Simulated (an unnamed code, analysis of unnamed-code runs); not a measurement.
## AlH3 (R-3c): Al_i (6-fold void), q = +3

How does the lattice of AlH3 (R-3c) respond to Al_i (6-fold void) at charge +3, and which states lie at the filling edge? The model is a cell of 64 host atoms with 1 Al put in.

Calculated with the unnamed code; plane-wave PAW DFT, r2SCAN; relaxation and single points of a defect supercell at fixed charge in a uniform background.

## Step 1: Set-up

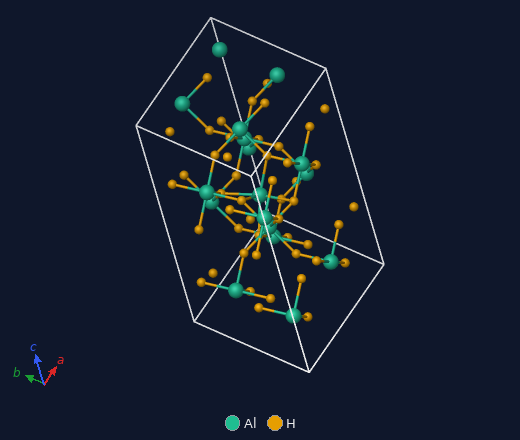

Start, viewed slightly off an axis; aluminium teal, hydrogen orange. Bonds to atoms that aren't drawn are left out.

The cell holds 65 atoms: 17 Al and 48 H. Cell: a = 9.361 Å, b = 9.361 Å, c = 9.361 Å, α = 56.5°, β = 56.5°, γ = 56.5°. It derives from AlH3 (space group R-3c). Nearest the centre at fractional (0.091, 0.091, 0.091): Al65 at 0.00 Å, H16 at 1.81 Å, H36 at 1.81 Å, H19 at 1.81 Å, H37 at 1.84 Å, H22 at 1.84 Å, H15 at 1.84 Å, Al2 at 2.13 Å. The cell carries charge +3.

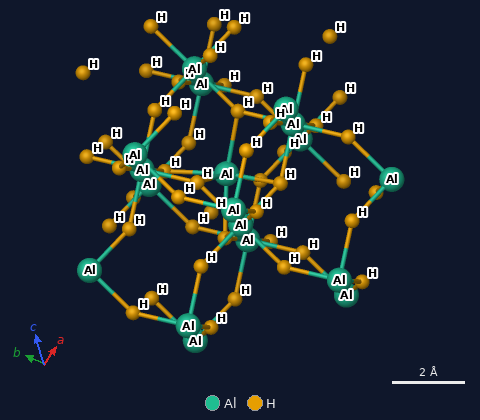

The atoms within 5 Å of the centre. Bonds to atoms that aren't drawn are left out.

The host's dielectric constants go in as inputs: (5.03, 5.03, 5.22) for the electrons alone, (11.55, 11.55, 14.49) with the ions, computed on the host (DFPT, PBEsol, on the LDA cell), and a cell off the functional's own equilibrium shifts the ionic part.

The cell's shortest repeat is 8.9 Å.

## Step 2: Relaxing the atoms, r2SCAN

Each atom starts 0.05 Å or so off its site in a random direction: a symmetric start keeps its symmetry, and would miss off-centre moves and Jahn–Teller distortions. Forces are taken at the zone centre alone. The cell holds 3 electrons fewer than the neutral one, with a uniform background that keeps it neutral on the whole.

The input, qp3.relax_smeared/input.yaml:

```yaml
crystal:
  lattice:
    - [4.43078852, 2.55811698, 7.83939977]
    - [-4.43078852, 2.55811698, 7.83939977]
    - [0.0, -5.11623385, 7.8393998]
  atoms:
    - { symbol: Al, position: [0.25, 0.25, 0.25] }
    - { symbol: Al, position: [0.0, 0.0, 0.0] }
    - { symbol: H, position: [0.18873475, 0.375, 0.06126525] }
    - { symbol: H, position: [0.375, 0.06126525, 0.18873475] }
    - { symbol: H, position: [0.43873475, 0.31126525, 0.125] }
    - { symbol: H, position: [0.125, 0.43873475, 0.31126525] }
    - { symbol: H, position: [0.31126525, 0.125, 0.43873475] }
    - { symbol: H, position: [0.06126525, 0.18873475, 0.375] }
    - { symbol: Al, position: [0.25, 0.25, 0.75] }
    - { symbol: Al, position: [0.0, 0.0, 0.5] }
    - { symbol: H, position: [0.18873475, 0.375, 0.56126525] }
    - { symbol: H, position: [0.375, 0.06126525, 0.68873475] }
    - { symbol: H, position: [0.43873475, 0.31126525, 0.625] }
    - { symbol: H, position: [0.125, 0.43873475, 0.81126525] }
    - { symbol: H, position: [0.31126525, 0.125, 0.93873475] }
    - { symbol: H, position: [0.06126525, 0.18873475, 0.875] }
    - { symbol: Al, position: [0.25, 0.75, 0.25] }
    - { symbol: Al, position: [0.0, 0.5, 0.0] }
    - { symbol: H, position: [0.18873475, 0.875, 0.06126525] }
    - { symbol: H, position: [0.375, 0.56126525, 0.18873475] }
    - { symbol: H, position: [0.43873475, 0.81126525, 0.125] }
    - { symbol: H, position: [0.125, 0.93873475, 0.31126525] }
    - { symbol: H, position: [0.31126525, 0.625, 0.43873475] }
    - { symbol: H, position: [0.06126525, 0.68873475, 0.375] }
    - { symbol: Al, position: [0.25, 0.75, 0.75] }
    - { symbol: Al, position: [0.0, 0.5, 0.5] }
    - { symbol: H, position: [0.18873475, 0.875, 0.56126525] }
    - { symbol: H, position: [0.375, 0.56126525, 0.68873475] }
    - { symbol: H, position: [0.43873475, 0.81126525, 0.625] }
    - { symbol: H, position: [0.125, 0.93873475, 0.81126525] }
    - { symbol: H, position: [0.31126525, 0.625, 0.93873475] }
    - { symbol: H, position: [0.06126525, 0.68873475, 0.875] }
    - { symbol: Al, position: [0.75, 0.25, 0.25] }
    - { symbol: Al, position: [0.5, 0.0, 0.0] }
    - { symbol: H, position: [0.68873475, 0.375, 0.06126525] }
    - { symbol: H, position: [0.875, 0.06126525, 0.18873475] }
    - { symbol: H, position: [0.93873475, 0.31126525, 0.125] }
    - { symbol: H, position: [0.625, 0.43873475, 0.31126525] }
    - { symbol: H, position: [0.81126525, 0.125, 0.43873475] }
    - { symbol: H, position: [0.56126525, 0.18873475, 0.375] }
    - { symbol: Al, position: [0.75, 0.25, 0.75] }
    - { symbol: Al, position: [0.5, 0.0, 0.5] }
    - { symbol: H, position: [0.68873475, 0.375, 0.56126525] }
    - { symbol: H, position: [0.875, 0.06126525, 0.68873475] }
    - { symbol: H, position: [0.93873475, 0.31126525, 0.625] }
    - { symbol: H, position: [0.625, 0.43873475, 0.81126525] }
    - { symbol: H, position: [0.81126525, 0.125, 0.93873475] }
    - { symbol: H, position: [0.56126525, 0.18873475, 0.875] }
    - { symbol: Al, position: [0.75, 0.75, 0.25] }
    - { symbol: Al, position: [0.5, 0.5, 0.0] }
    - { symbol: H, position: [0.68873475, 0.875, 0.06126525] }
    - { symbol: H, position: [0.875, 0.56126525, 0.18873475] }
    - { symbol: H, position: [0.93873475, 0.81126525, 0.125] }
    - { symbol: H, position: [0.625, 0.93873475, 0.31126525] }
    - { symbol: H, position: [0.81126525, 0.625, 0.43873475] }
    - { symbol: H, position: [0.56126525, 0.68873475, 0.375] }
    - { symbol: Al, position: [0.75, 0.75, 0.75] }
    - { symbol: Al, position: [0.5, 0.5, 0.5] }
    - { symbol: H, position: [0.68873475, 0.875, 0.56126525] }
    - { symbol: H, position: [0.875, 0.56126525, 0.68873475] }
    - { symbol: H, position: [0.93873475, 0.81126525, 0.625] }
    - { symbol: H, position: [0.625, 0.93873475, 0.81126525] }
    - { symbol: H, position: [0.81126525, 0.625, 0.93873475] }
    - { symbol: H, position: [0.56126525, 0.68873475, 0.875] }
    - { symbol: Al, position: [0.090567, 0.090567, 0.090567] }
  host:
    repeats: [2, 2, 2]
    atoms:
      - { symbol: Al, position: [0.5, 0.5, 0.5] }
      - { symbol: Al, position: [0.0, 0.0, 0.0] }
      # ... 6 more atoms of the perfect host
total_charge: 3
basis:
  ecutwfc: 500
  xc_grid: 2
hamiltonian:
  xc: r2scan
  pseudopotentials: { kind: paw, paw: { folder: soft_1 } }
kpoints:
  mp_grid: { grid: [1, 1, 1] }
scf:
  occupations: { method: fermi_dirac, width: 0.01 }
  max_iter: 60
output:
  forces: true
  charged_corrections:
    epsilon: [5.03, 5.03, 5.22]
    static_epsilon: [11.55, 11.55, 14.49]
    defect_position: [0.090567, 0.090567, 0.090567]
relax:
  f_tol: 0.01
  max_steps: 80
  random_displacement: { amplitude: 0.05, seed: 9577 }
checkpoint:
  write: "../qp3.relax_smeared.run"
  compress: false
  write_wavefunctions: true
  write_every: 100000
```

The run is started by

```bash
$ dft run input.yaml --threads 4 --pin off --max-ram 7536MiB --backend cpu --events-out ev --progress --plain --runs-dir out
```

Numbers of over 12 decimals in the logs are rounded to 6 here.

What it wrote:

```text
[... repeated set-up lines and file paths are left out, and long positions are rounded to six places ...]
Engine: dft, aarch64-unknown-linux-gnu
Pseudopotentials: kind: paw
Pseudopotential: Al, paw, valence charge 3, recommended cutoff 500 eV (meta_gga), soft_1/Al.paw
Pseudopotential: H, paw, valence charge 1, recommended cutoff 500 eV (meta_gga), soft_1/H.paw
Functional definition: r2SCAN
  parameter k0 = 0.174
  parameter k1 = 0.065
  parameter a1 = 4.9479
  exchange = r2scan_x(k0 = k0, k1 = k1, a1 = a1)
  correlation = r2scan_c
Crystal: 65 atoms, lattice volume = 533.133 Å³
Basis set: ecut = 500 eV, 13517 PW (Γ), exchange–correlation on 144×144×144 points (8 copies of the dense FFT grid, shifted against one another)
Bands: 113, of which v1, the nominal top of the filled ones, is band 48 counted from 1 (47 counted from 0)
Symmetry: 1 space group operations
k-points: 1
Non-local potential: Al, projectors of the file, l = 0: 2, l = 1: 2, l = 2: 1
Non-local potential: H, projectors of the file, l = 0: 2, l = 1: 1
PAW form: soft (Blöchl's): semilocal exchange-correlation on the pseudo side does not see the compensation charge
PAW frozen core: Al, regenerated for the run's functional (the file was generated under x = pbe(κ = 0.804, μ = 0.219515), c = pbe(β = 0.066725))
PAW one-centre angular grid: Al, 302 points (default); XC on 160 Gauss nodes
PAW one-centre angular grid: H, 302 points (default); XC on 160 Gauss nodes
Initial density: superposition of atomic densities (chi_scale 0.1, normalization cell, long waves kept (reshape's long-wave potential 0.06 eV rms))
Initial wavefunctions: pseudopotential atomic-orbital guess
Functional: x = r2scan, c = r2scan; τ floored in thin density (d = 2e-4 eV/Å³)
SCF iter   1: F=—  HF=-9965.650274 eV  |F-HF|=—  |Δ(HF+E_count)|=         —  Δρ=9.51e-2  dr2=3.77e1  dr2_τ=3.26e-1  ethr=3.10e-3  ⟨swp⟩=6.0  Hψ=560  notcnv=0  defer=37
preconditioner: auto → Resta (q_TF=auto, 2.050 Å⁻¹)  ε∞=2.6  [insulator: Δε(μ)=2.977 eV  Ē_g=12.635 eV  σ=0.010 eV  W_gap=1.00  n_scr=70 (ndim 8)  ℏωp=15.8 eV  f_vac=0.000  D(μ)=0.00/eV (n_scr^D=0)  ε∞_Penn≈2.6]
SCF iter   2: F=—  HF=-9961.180453 eV  |F-HF|=—  |Δ(HF+E_count)|=    4.47e0  Δρ=4.85e-2  dr2=1.01e1  dr2_τ=2.01e-1  ethr=3.10e-3  ⟨swp⟩=3.0  Hψ=185  notcnv=0  defer=58
SCF iter   3: F=—  HF=-9960.165596 eV  |F-HF|=—  |Δ(HF+E_count)|=    1.01e0  Δρ=3.97e-3  dr2=4.95e-2  dr2_τ=4.21e-3  ethr=3.10e-3  ⟨swp⟩=2.0  Hψ=177  notcnv=0  defer=58
SCF iter   4: F=—  HF=-9960.212116 eV  |F-HF|=—  |Δ(HF+E_count)|=   4.65e-2  Δρ=1.20e-3  dr2=4.58e-3  dr2_τ=3.90e-4  ethr=5.16e-5  ⟨swp⟩=2.0  Hψ=109  notcnv=0  defer=58
SCF iter   5: F=—  HF=-9960.217007 eV  |F-HF|=—  |Δ(HF+E_count)|=   4.89e-3  Δρ=9.82e-5  dr2=7.87e-5  dr2_τ=1.48e-6  ethr=4.77e-6  ⟨swp⟩=2.0  Hψ=110  notcnv=0  defer=58
SCF iter   6: F=—  HF=-9960.217119 eV  |F-HF|=—  |Δ(HF+E_count)|=   1.11e-4  Δρ=2.61e-5  dr2=5.01e-6  dr2_τ=8.64e-8  ethr=8.20e-8  ⟨swp⟩=3.0  Hψ=162  notcnv=0  defer=58
SCF iter   7: F=-9960.217120 eV  HF=-9960.217120 eV  |F-HF|=9.92e-9  |Δ(HF+E_count)|=   1.13e-6  Δρ=3.99e-6  dr2=1.33e-7  dr2_τ=2.03e-9  ethr=2.60e-9  ⟨swp⟩=4.0  Hψ=248  notcnv=0
SCF 1 converged in 7 iterations: F = -9960.217120 eV  dr2 = 1.33e-7
  greatest PAW one-centre occupation: 0.420 electrons in one spin orbital (limit 2), on the Al atom at site 64 (counted from 0), in its partial waves of l = 0
relax step   1: F+E_penalty+E_count = -9960.21711981 eV  Δ(F+E_penalty+E_count) = +0.000e0 eV  max|allowed force component| = 9.250e0 eV/Å  Δτ_max = 0.0000 Å  (7 SCF iters, dr2 threshold 2.50e-6 eV, accepted)
[... the SCF cycles and remarks between the steps are left out from here to the last step ...]
relax step   2: F+E_penalty+E_count = -9964.80966309 eV  Δ(F+E_penalty+E_count) = -4.593e0 eV  max|allowed force component| = 2.650e0 eV/Å  Δτ_max = 0.1969 Å  (5 SCF iters, dr2 threshold 1.00e-4 eV, accepted)
relax step   3: F+E_penalty+E_count = -9965.44391837 eV  Δ(F+E_penalty+E_count) = -6.343e-1 eV  max|allowed force component| = 3.344e-1 eV/Å  Δτ_max = 0.2000 Å  (6 SCF iters, dr2 threshold 1.00e-4 eV, accepted)
relax step   4: F+E_penalty+E_count = -9965.62729980 eV  Δ(F+E_penalty+E_count) = -1.834e-1 eV  max|allowed force component| = 8.090e-2 eV/Å  Δτ_max = 0.1147 Å  (5 SCF iters, dr2 threshold 6.99e-6 eV, accepted)
relax step   5: F+E_penalty+E_count = -9965.63487847 eV  Δ(F+E_penalty+E_count) = -7.579e-3 eV  max|allowed force component| = 1.239e-2 eV/Å  Δτ_max = 0.0237 Å  (5 SCF iters, dr2 threshold 4.09e-7 eV, accepted)
SCF iter   1: F=—  HF=-9965.635083 eV  |F-HF|=—  |Δ(HF+E_count)|=         —  Δρ=3.43e-4  dr2=4.31e-4  dr2_τ=1.86e-5  ethr=5.21e-6  ⟨swp⟩=4.0  Hψ=239  notcnv=0  defer=58
SCF iter   2: F=—  HF=-9965.635035 eV  |F-HF|=—  |Δ(HF+E_count)|=   4.83e-5  Δρ=1.84e-4  dr2=1.16e-4  dr2_τ=1.78e-6  ethr=4.49e-7  ⟨swp⟩=1.0  Hψ=130  notcnv=0  defer=58
SCF iter   3: F=—  HF=-9965.635028 eV  |F-HF|=—  |Δ(HF+E_count)|=   6.61e-6  Δρ=9.88e-6  dr2=5.43e-7  dr2_τ=1.13e-8  ethr=1.21e-7  ⟨swp⟩=2.0  Hψ=103  notcnv=0  defer=58
SCF iter   4: F=—  HF=-9965.635124 eV  |F-HF|=—  |Δ(HF+E_count)|=   9.60e-5  Δρ=2.72e-6  dr2=3.04e-8  dr2_τ=9.61e-10  ethr=1.04e-10  ⟨swp⟩=4.0  Hψ=260  notcnv=0
SCF iter   5: F=-9965.635124 eV  HF=-9965.635124 eV  |F-HF|=1.06e-9  |Δ(HF+E_count)|=   4.51e-8  Δρ=4.81e-7  dr2=7.91e-10  dr2_τ=2.84e-11  ethr=3.16e-11  ⟨swp⟩=1.0  Hψ=220  notcnv=0
SCF 6 converged in 5 iterations: F = -9965.635124 eV  dr2 = 7.91e-10
relax step   6: F+E_penalty+E_count = -9965.63512409 eV  Δ(F+E_penalty+E_count) = -2.456e-4 eV  max|allowed force component| = 4.339e-3 eV/Å  Δτ_max = 0.0037 Å  (5 SCF iters, accepted)
NSCF: frozen V_eff on 1 k-points
the band table was solved once a step of the walk had ended and its energy, with any forces and stress, was formed, with the checks that follow a solve (724 applications of the Hamiltonian). They found nothing against the state; [...]
iter 1 solved again at ethr=1.00e-12 eV; its pass at ethr=3.10e-3 eV (dr2=7.95e-10 eV) is discarded
SCF iter   1: F=—  HF=-9965.635124 eV  |F-HF|=—  |Δ(HF+E_count)|=         —  Δρ=4.80e-7  dr2=7.93e-10  dr2_τ=2.83e-11  ethr=1.00e-12  ⟨swp⟩=1.0  Hψ=314  notcnv=0
SCF iter   2: F=-9965.635124 eV  HF=-9965.635124 eV  |F-HF|=4.33e-10  |Δ(HF+E_count)|=  7.66e-10  Δρ=2.82e-7  dr2=2.78e-10  dr2_τ=9.16e-12  ethr=1.00e-12  ⟨swp⟩=2.0  Hψ=165  notcnv=0
SCF 7 converged in 2 iterations: F = -9965.635124 eV  dr2 = 2.78e-10
NSCF: frozen V_eff on 1 k-points
the band table was solved once a step of the walk had ended and its energy, with any forces and stress, was formed, with the checks that follow a solve (450 applications of the Hamiltonian). They found nothing against the state; [...]
SCF converged after 2 iterations
Free energy (F): -9965.635124 eV
Harris-Foulkes:  -9965.635124 eV  (|F-HF|=4.33e-10)
Internal energy: -9965.635124 eV  (E = F + TS)
E sigma→0 (E₀):  -9965.635124 eV
Fermi energy:    2.675624 eV
--- Per-component energies (eV) ---
  E_band       = -202.152120
  E_kinetic    = 1060.925433
  E_local      = -648.679326  (includes V_loc(G=0)·N_el)
  E_nonlocal   = 169.606635
  E_hartree    = 192.143151
  E_xc         = -1020.541496
  E_vxc        = -1120.461110  (∫ρ·V_xc dr)
  E_paw        = -8100.117824  (= ΣΔE_a)
  E_vpaw       = -93.148974  (= ΣTr[D̂ρ^β])
  E_aug_tail   = -0.004320  (compensation charges beyond the density's cutoff)
  E_vtau       = 45.323240  (kinetic-family band-sum trace: ∫τ·v_τ [+ j·A + Jᵃ·Aᵃ] dr)
  E_ewald      = -1617.945541
  E_core_change = -1.021837  (= ΣΔE_core)
  E_smearing   = -0.000000  (= −TS)
  E_closure    = -0.000000  (closes the sum)
  E_deformation_potential = 32.183861  (in the stress; not in F)
  Σ components = -9965.635124   (vs F -9965.635124, Δ=0.00e0)
--- Forces (eV/Å), atoms counted from 1 ---
  atom   1  Al     0.00001198    -0.00074435     0.00042858
  atom   2  Al    -0.00039511     0.00056349     0.00166953
  [... 6 atoms left out ...]
  atom   9  Al    -0.00007147     0.00158890    -0.00014428
  [... 5 atoms left out ...]
  atom  15  H      0.00041848     0.00088835     0.00128230
  atom  16  H     -0.00187392     0.00151697     0.00029007
  atom  17  Al     0.00133533    -0.00059286     0.00064041
  [... 1 atom left out ...]
  atom  19  H      0.00299415     0.00154944     0.00012922
  [... 2 atoms left out ...]
  atom  22  H     -0.00014861    -0.00093169     0.00119804
  [... 13 atoms left out ...]
  atom  36  H     -0.00115504    -0.00366502    -0.00024000
  atom  37  H     -0.00039345    -0.00061010     0.00085878
  [... 27 atoms left out ...]
  atom  65  Al    -0.00032686     0.00041007    -0.00433600
  max |Σ_I F_I| component: 1.11e-4 eV/Å
--- Charged-cell corrections in eV (Makov–Payne, q = +3.000 e, ε = [11.550, 11.550, 14.490]) ---
  F (periodic)     = -9965.635124  (uncorrected; the corrections below are reported, never added to it)
  E_corr1          = +1.852613  (monopole, q²α_M/2ε̄L, of the cell on which ε is isotropic)
  F Makov-Payne    = -9963.782511  (F + E_corr1; no measured alignment; for a localised charge, not one spread in a band: unchecked)
  no potential alignment in this run, which stands beside a crystal: run the host's input off dft write-host-input, and read the two finished runs by dft place-levels (neither reads a slab, a wire or a sheet, whose cell leaves a vacuum)
--- Band table (eV) ---
  k-point 0: bands = ["-8.1049", "-6.4988", "-5.6903", "-5.5052", [... 105 left out ...] "13.4136", "13.4142", "13.4770", "13.6680"]
--- Relaxed structure (6 steps of the walk, 6 accepted, 0 SCFs on fresh bases) ---
  F+E_penalty+E_count = -9965.63512409 eV   max|allowed force component| = 4.339e-3 eV/Å
  atoms:
    - { symbol: Al, position: [0.251320, 0.250877, 0.250361] }
    - { symbol: Al, position: [-0.014162, -0.014668, -0.015095] }
    [... 6 atoms left out ...]
    - { symbol: Al, position: [0.261118, 0.269009, 0.716812] }
    [... 5 atoms left out ...]
    - { symbol: H, position: [0.295844, 0.129030, 0.949750] }
    - { symbol: H, position: [0.058155, 0.185481, 0.888393] }
    - { symbol: Al, position: [0.269462, 0.717266, 0.260219] }
    [... 1 atom left out ...]
    - { symbol: H, position: [0.185889, 0.888889, 0.057226] }
    [... 2 atoms left out ...]
    - { symbol: H, position: [0.129504, 0.950233, 0.294894] }
    [... 13 atoms left out ...]
    - { symbol: H, position: [0.889373, 0.057712, 0.184954] }
    - { symbol: H, position: [0.950723, 0.295410, 0.128529] }
    [... 27 atoms left out ...]
    - { symbol: Al, position: [0.095158, 0.094698, 0.094214] }
```

Run time: 28 s. Hardware: 4 threads of Arm Neoverse V1, shared host; peak memory 0.78 GiB.

Step by step:

```csv
step,energy less that of the first step (eV),largest force component (eV/Å)
1,0.0000,9.2496
2,-4.5925,2.6504
3,-5.2268,0.3344
4,-5.4102,0.0809
5,-5.4178,0.0124
6,-5.4180,0.0043
```

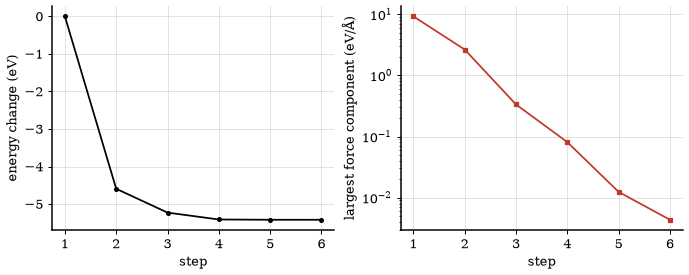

Energy and largest force along the relaxation.

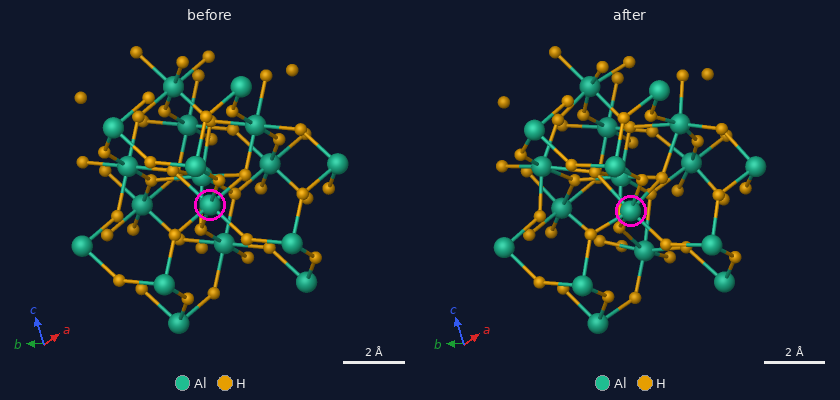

Before and after: the atoms that start within 5 Å of the centre. Al2, which moves most, is ringed if it is among them. Bonds to atoms that aren't drawn are left out.

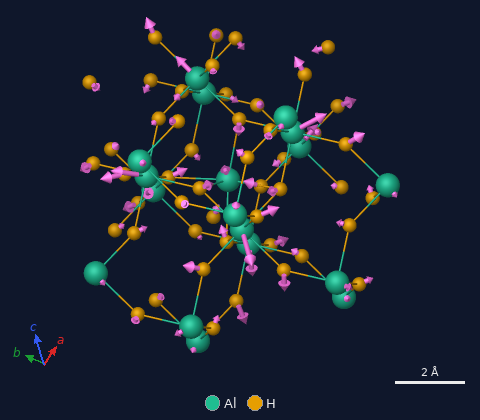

Displacements in the relaxation from the typed sites near the centre, exaggerated, the mean shift taken out; the longest in the cell stands for 0.35 Å. Bonds to atoms that aren't drawn are left out.

The atoms that moved most (Å, from the sites as typed, ahead of the random displacement, the mean shift of all atoms taken out):

```csv
atom,dx,dy,dz,length
Al2,0.000,0.000,-0.349,0.349
Al17,0.229,-0.090,-0.028,0.248
Al33,-0.192,-0.154,-0.028,0.248
Al9,-0.037,0.243,-0.028,0.248
H20,0.137,-0.097,-0.053,0.176
H40,-0.152,-0.070,-0.053,0.176
H11,0.015,0.167,-0.053,0.176
Al10,-0.076,-0.104,0.107,0.167
```

The largest force component ends at 0.0043 eV/Å, within the tolerance of 0.01 eV/Å. The energy fell by 5.42 eV, counted from the randomly displaced start.

Neighbours of Al65 at the end:

```csv
atom,distance (Å)
H22,1.686
H15,1.686
H37,1.686
H36,1.777
H19,1.777
H16,1.777
Al2,2.571
Al9,2.817
Al17,2.817
Al33,2.817
```

[end of part 1 of 2]

[Logs are printed without paths, hosts, clocks, repeated set-up lines and the standing remarks that a program may print on its own settings, such as how far it seeks lower states.]

[Hosts, paths, dates, database ids (printed as entryN), source tags and the programs' standing remarks are cut or masked in the printed files.]

[A defect's name tells the site on which it was built; relaxed atoms can leave that site.]

[For some hosts the program warned that the k-mesh of the response run may be too coarse for force constants and the static dielectric constant; such warnings are not shown here.]
